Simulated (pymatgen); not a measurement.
# X-ray and neutron powder patterns of LiMnF₄

LiMnF₄ in the tetragonal space group I4₁/amd, with a = 6.350 Å and c = 7.045 Å (computed by DFT). Both patterns were computed from this one structure by kinematic theory, for X-rays of 0.7749 Å and neutrons of 1.622 Å (nuclear scattering alone). The axis d doesn’t depend on the wavelength, so lines of the same planes stand at the same place.

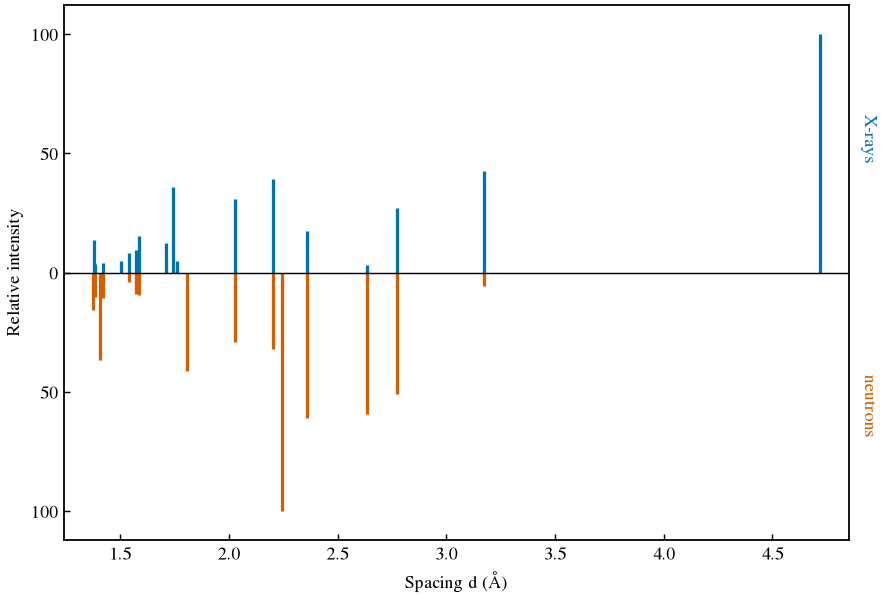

In the range that both cover, (101) (d = 4.717 Å) is the strongest line with X-rays and (220) (d = 2.245 Å) with neutrons. (211) goes from 3 % with X-rays to 59 % with neutrons. (200) goes from 42 % with X-rays to 6 % with neutrons. X-rays scatter from electrons, so Mn with 25 of them outweighs Li with 3, and the atoms' scattering falls off towards small d. Neutrons scatter from nuclei, without such a fall-off, and with scattering lengths that have nothing to do with the number of electrons: −3.7 fm for Mn, 5.7 fm for F and −1.9 fm for Li. The negative sign of Mn and Li means a phase opposite to that of the other nuclei. The X-ray pattern was computed with B factors of 0.4 to 0.5 Å², the neutron pattern with B factors of 1.4 to 1.9 Å². Both patterns are scaled to their strongest line in the range shown; lines under about 2 % are missing. The structure is taken as given: this run doesn't tell whether it is the form that the compound takes at room conditions.

Wall times of the underlying runs (pymatgen, LiMnF4), all on 1 thread of AMD EPYC 9R45 (Zen 5), shared host:

| run | wall time |
| --- | --- |
| X-ray powder pattern | 1.7 s |
| neutron powder pattern | 1.9 s |
